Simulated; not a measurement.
# Spin-resolved bands of YN(111)

A slab of YN (space group Fm3̄m) with (111) faces that both end in N, which leaves the slab with another make-up than the crystal, 11 atomic planes thick (a = 3.449 Å in the plane). The run ends with a net moment of 3.0 μB a cell. Computed with PBE (a plane-wave cutoff of 420 eV and 12 × 12 × 1 k-points). Zero is the Fermi level.

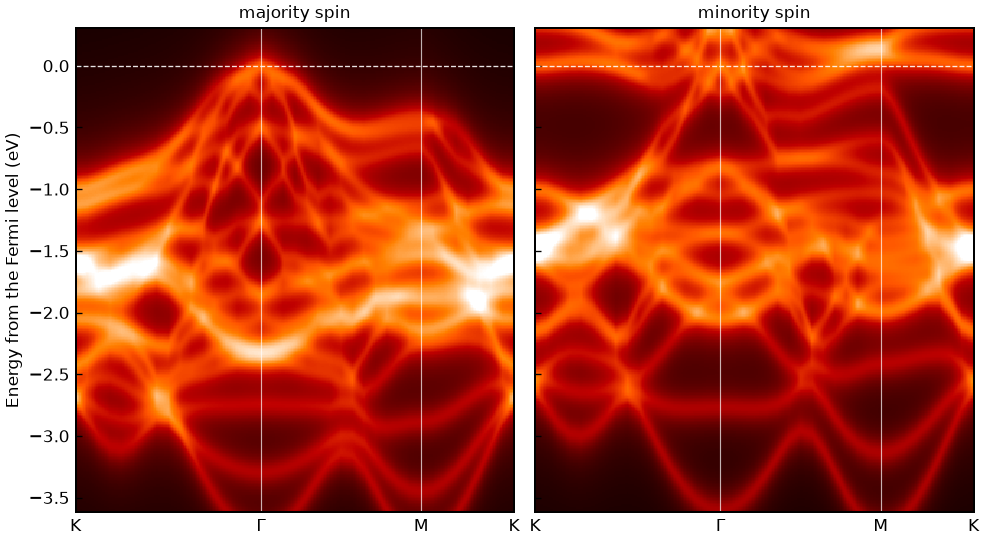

The majority spin has no states between 0.00 and 1.19 eV on this path. At Γ, 17 majority and 13 minority levels are filled in the window shown. The state was reached from one start with parallel moments; other magnetic orders weren't compared here. For this picture levels are drawn 200 meV wide (full width at half height), and joined by number between the computed points, so a crossing can look like a narrow gap; bright means much weight. Spin–orbit coupling is left out.

Cost of the run (SCF, states at listed k-points and DOS, PBE, spin-polarised, Y5N6, 11 atoms, k-mesh 12×12×1, cutoff 420 eV): 10 s of wall time on 8 threads of Intel Xeon Platinum 8581C at 2.10GHz (Emerald Rapids), shared host.
